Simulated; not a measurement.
# Electron bands of SnO₂

Cassiterite (SnO₂), tetragonal, space group P4₂/mnm (No. 136), a = 4.738 Å and c = 3.187 Å. These bands were calculated with the LDA functional and spin–orbit coupling (a plane-wave cutoff of 420 eV and 6 × 6 × 8 k-points). Dots are the computed points. Zero is the top of the valence band.

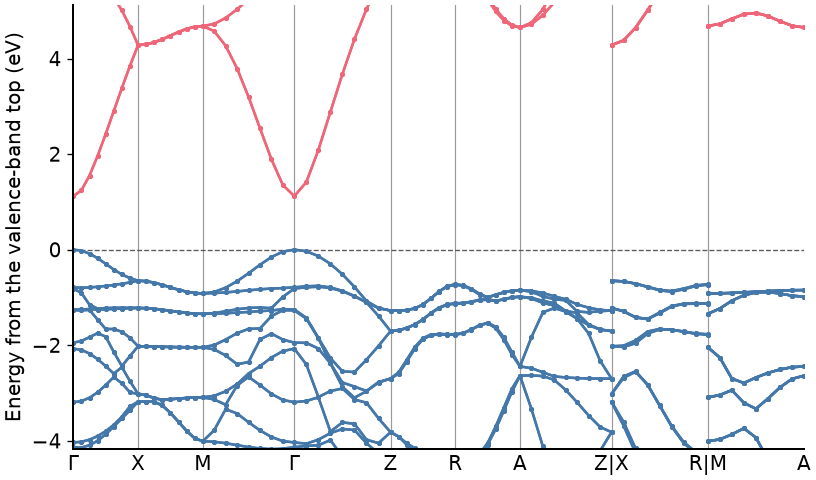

Both band edges lie at Γ on this path. The smallest gap on the path, 1.12 eV, is a vertical one to within 0.01 eV. Gaps from LDA tend to fall short of measured ones, often by a third or more.

Measured cost of the runs behind these results (LDA, spin-orbit, SnO2, 6 atoms, k-mesh 6×6×8, cutoff 420 eV), all on 4 threads of Arm Neoverse V2, shared host:

| run | dense mesh | wall time |
| --- | --- | --- |
| SCF | – | 13 s |
| SCF, dense-mesh levels and bands, from a saved state | 8×8×12 | 63 s |
